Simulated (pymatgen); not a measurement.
# Reading strain from powder lines: Co₈RuS₈

Co₈RuS₈ (space group Fm3̄m, No. 225); a = 9.860 Å (computed by DFT). Kinematic patterns for Cu Kα₁ radiation (1.5406 Å), computed for this cell and for copies with all axes scaled by +1.0 % and +2.0 %.

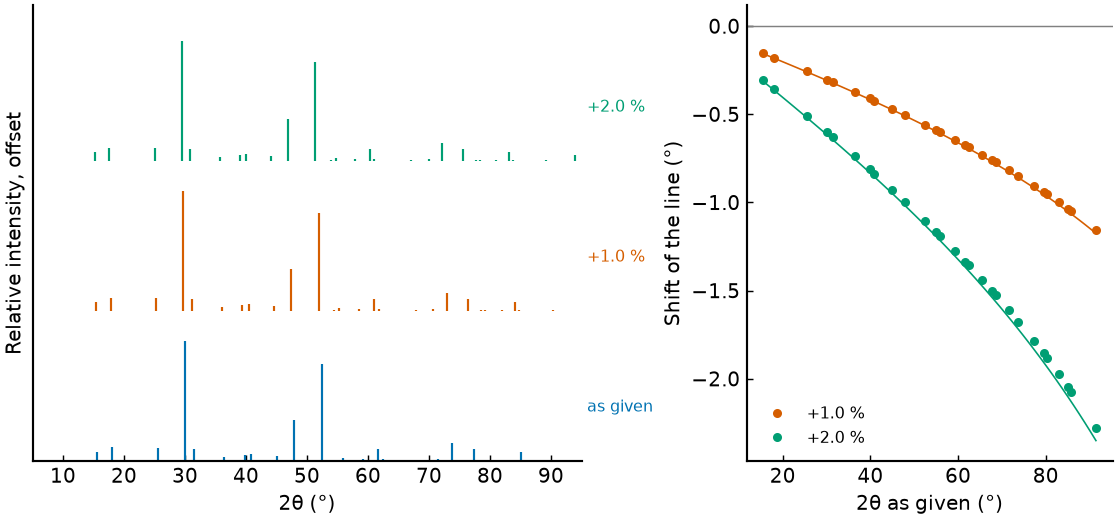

When every axis grows by 2.0 %, (111) at 15.55° moves by −0.31° and (842) at 91.45° by −2.28°. Differentiating Bragg's law gives Δ(2θ) = −2 tan θ · Δd/d (the curves on the right), so the same strain shifts lines at high angles most. That's why lattice constants are best taken from them. Whether Co₈RuS₈ takes this structure at room conditions isn't tested here.

What the underlying runs cost (pymatgen, X-ray powder pattern, Co8RuS8): 3 runs, 1.9 to 2 s each, on 1 thread of Arm Neoverse V1, shared host.
